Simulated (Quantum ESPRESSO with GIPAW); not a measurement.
**Sn2ClF3: from the crystal structure to its NMR spectrum**

Wanted: NMR shieldings for each site of Sn2ClF3.

Program: Quantum ESPRESSO with GIPAW 8.0dev (patched build). Level of theory: DFT, PBEsol, plane-wave PAW (pslibrary 1.0.0 recipes), scalar-relativistic, GIPAW; a patched development version of the program. Results are calculated unless marked as measured.

**1. The starting structure**

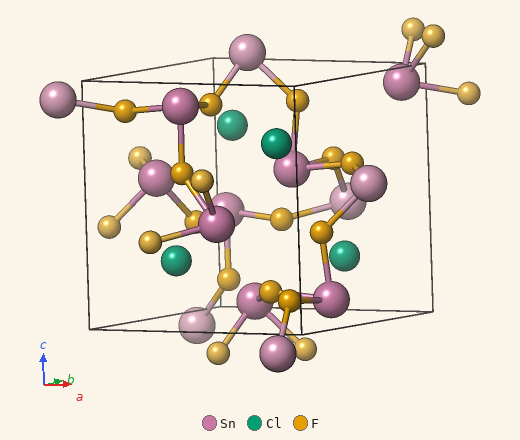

The starting structure, seen slightly off an axis (tin pink, chlorine teal, fluorine orange). Some periodic images of atoms are drawn too.

The cell is a computed entry of the Materials Project; it need not be the form that is stable at ambient conditions.

This structure had its atoms relaxed beforehand (DFT, PBEsol, plane-wave PAW (pslibrary 1.0.0 recipes), Quantum ESPRESSO with GIPAW), starting from the database entry, since shieldings follow bond lengths closely.

**2. Ground state**

GIPAW is a response on top of the ground state, so the wavefunctions come first. Their errors pass straight into the induced current, hence the tight threshold. No empty states are asked for: the response is solved without them. The mesh has a spacing of 0.21 Å⁻¹ at most. The PAW files were made with ld1.x from the pslibrary 1.0.0 recipes, with GIPAW reconstruction switched on (the recipe of F slightly mended, as the packaged one fails to give a sound file).

Contents of scf.in:

```
&control
  calculation = 'scf'
  prefix = 'x'
  outdir = './tmp/'
  pseudo_dir = './'
/
&system
  ibrav = 0
  nat = 24
  ntyp = 3
  ecutwfc = 55
  ecutrho = 330
  nbnd = 112
/
&electrons
  conv_thr = 1.0d-10
  mixing_beta = 0.7
  electron_maxstep = 100
/
ATOMIC_SPECIES
  Sn 118.710 Sn.pbesol-dn-kjpaw_psl.1.0.0-gipaw.UPF
  Cl 35.450 Cl.pbesol-n-kjpaw_psl.1.0.0-gipaw.UPF
  F 18.998 F.pbesol-n-kjpaw_psl.1.0.0-gipaw.UPF
CELL_PARAMETERS angstrom
  7.79623560 0.00000000 0.00000000
  0.00000000 7.79623560 0.00000000
  0.00000000 0.00000000 7.79623560
ATOMIC_POSITIONS crystal
  Sn 0.92919481 0.92919481 0.92919481
  Sn 0.42919481 0.57080519 0.07080519
  Sn 0.07080519 0.42919481 0.57080519
  Sn 0.57080519 0.07080519 0.42919481
  Sn 0.60289176 0.60289176 0.60289176
  Sn 0.89710824 0.39710824 0.10289176
  Sn 0.39710824 0.10289176 0.89710824
  Sn 0.10289176 0.89710824 0.39710824
  Cl 0.24157230 0.74157230 0.75842770
  Cl 0.75842770 0.24157230 0.74157230
  Cl 0.74157230 0.75842770 0.24157230
  Cl 0.25842770 0.25842770 0.25842770
  F 0.12211333 0.87005959 0.12420101
  F 0.37005959 0.37579899 0.87788667
  F 0.12994041 0.62420101 0.37788667
  F 0.62994041 0.87579899 0.62211333
  F 0.87005959 0.12420101 0.12211333
  F 0.62211333 0.62994041 0.87579899
  F 0.87788667 0.37005959 0.37579899
  F 0.37788667 0.12994041 0.62420101
  F 0.12420101 0.12211333 0.87005959
  F 0.62420101 0.37788667 0.12994041
  F 0.87579899 0.62211333 0.62994041
  F 0.37579899 0.87788667 0.37005959
K_POINTS automatic
  4 4 4 1 1 1
```

Command:

```
mpirun -np 4 pw.x -nk 4 -in scf.in > scf.out
```

What it wrote:

```text
using ibrav=0 with symmetry is DISCOURAGED, use correct ibrav instead

     bravais-lattice index     =            0
     lattice parameter (alat)  =      14.7328  a.u.
     unit-cell volume          =    3197.8012 (a.u.)^3
     number of atoms/cell      =           24
     number of atomic types    =            3
     number of electrons       =       224.00
     number of Kohn-Sham states=          112
     kinetic-energy cutoff     =      55.0000  Ry
     charge density cutoff     =     330.0000  Ry
     scf convergence threshold =      1.0E-10
     mixing beta               =       0.7000
     number of iterations used =            8  plain     mixing
     Exchange-correlation= SLA-PW-PSX-PSC
                           (   1   4  10   8   0   0   0)
[...]
Sn               14.00   118.71000     Sn( 1.00)
     Cl                7.00    35.45000     Cl( 1.00)
     F                 7.00    18.99800     F ( 1.00)

     12 Sym. Ops. (no inversion) found ( 9 have fractional translation)
[...]
number of k points=     4
[...]
Dense  grid:   324157 G-vectors     FFT dimensions: (  90,  90,  90)

     Smooth grid:   176309 G-vectors     FFT dimensions: (  72,  72,  72)

     Check: negative core charge=   -0.000002

     Initial potential from superposition of free atoms

     starting charge     223.9899, renormalised to     224.0000
     Starting wfcs are  136 randomized atomic wfcs

     Self-consistent Calculation

     iteration #  1     ecut=    55.00 Ry     beta= 0.70
     Davidson diagonalization with overlap
     ethr =  1.00E-02,  avg # of iterations =  1.0

     total energy              =   -4509.36497548 Ry
     estimated scf accuracy    <       2.67846193 Ry

     iteration #  2     ecut=    55.00 Ry     beta= 0.70
     Davidson diagonalization with overlap
     ethr =  1.20E-03,  avg # of iterations =  3.0

     total energy              =   -4510.05805970 Ry
     estimated scf accuracy    <       3.73980996 Ry

     iteration #  3     ecut=    55.00 Ry     beta= 0.70
     Davidson diagonalization with overlap
     ethr =  1.20E-03,  avg # of iterations =  3.0

     total energy              =   -4510.71050285 Ry
     estimated scf accuracy    <       0.04489487 Ry

[...]
total energy              =   -4510.74798585 Ry
[...]
iteration # 12     ecut=    55.00 Ry     beta= 0.70
     Davidson diagonalization with overlap
     ethr =  1.77E-12,  avg # of iterations =  2.0

     total energy              =   -4510.74798585 Ry
     estimated scf accuracy    <          5.2E-10 Ry

     iteration # 13     ecut=    55.00 Ry     beta= 0.70
     Davidson diagonalization with overlap
     ethr =  2.31E-13,  avg # of iterations =  3.0

     End of self-consistent calculation
     [one-electron energies left out]

!    total energy              =   -4510.74798585 Ry
     total all-electron energy =   -104871.999199 Ry
     estimated scf accuracy    <          5.7E-11 Ry

     The total energy is the sum of the following terms:
     one-electron contribution =    -931.51475221 Ry
     hartree contribution      =     613.63442900 Ry
     xc contribution           =    -536.76147149 Ry
     ewald contribution        =   -1143.55665747 Ry
     one-center paw contrib.   =   -2512.54953368 Ry

     convergence has been achieved in  13 iterations
[...]
JOB DONE.
```

Run time: 2.2 min. Hardware: 4 MPI ranks of Arm Neoverse V2, shared host; peak memory 2.4 GiB.

It converged in 13 cycles to an estimated accuracy of 6e-11 Ry, on 4 irreducible k-points.

[end of part 1 of 2]

[Banner, clock, file and message-heading lines were taken out of the pw.x and gipaw.x logs.]

[Logs are printed without paths, hosts, clocks, repeated set-up lines and the standing remarks that a program may print on its own settings, such as how far it seeks lower states.]

[Hosts, paths, dates, database ids (printed as entryN), source tags and the programs' standing remarks are cut or masked in the printed files.]

[Where no reference line passes its bar on scatter, no shift is given, so a measured shift of this compound may stand uncompared.]
